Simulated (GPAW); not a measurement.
# Refractive index and extinction of BN

BN in the hexagonal space group P6₃/mmc, with a = 2.498 Å and c = 6.636 Å. The response was computed with LDA in GPAW, with local fields in the random-phase approximation (RPA), on a mesh of 18 × 18 × 6 k-points, with Lorentzian lines of 0.20 eV full width, widened afterwards by a Gaussian of 0.48 eV to dampen the ripples of the k-mesh. The curves follow from the dielectric function for the field across the optic axis.

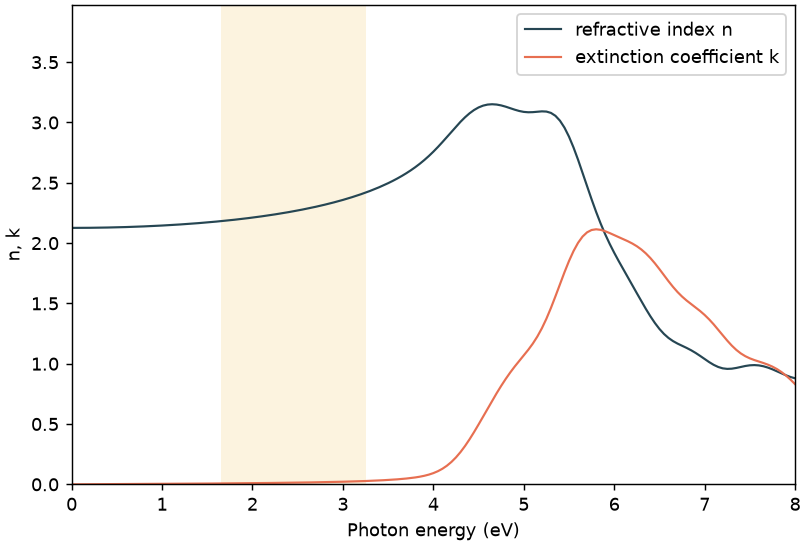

Far below the gap n is 2.13, and at 3 eV it has grown to 2.36. The smallest vertical gap on the mesh is 4.44 eV. n is largest at 4.7 eV, with 3.15. k, which sets how fast the wave dies away, is largest at 5.8 eV (2.11). Visible light is shaded. All of it lies below the calculated gap, so a perfect crystal would be colourless at this level.

Small bumps, above all near the onset, can be left over from the k-mesh. Excitons, which would raise the index near the gap, are left out. The smallest gap of all, 3.97 eV on the mesh, is indirect; the weak absorption that sets in there needs phonons and is missing here. LDA as a rule gives too small a gap, and with it too large a refractive index.

Measured cost of this study's runs, whether or not they are used above (GPAW, LDA, BN, 4 atoms, cutoff 450 eV), all on 1 thread of Arm Neoverse V2, shared host:

| run | k-mesh | local-field cutoff | wall time |
| --- | --- | --- | --- |
| SCF | 10×10×4 | – | 9.2 s |
| states at fixed density | 18×18×6 | – | 80 s |
| dielectric function | 18×18×6 | 60 eV | 7.2 s |

Each time is that of one step. Some steps read the files of earlier runs, which need not all be listed here.
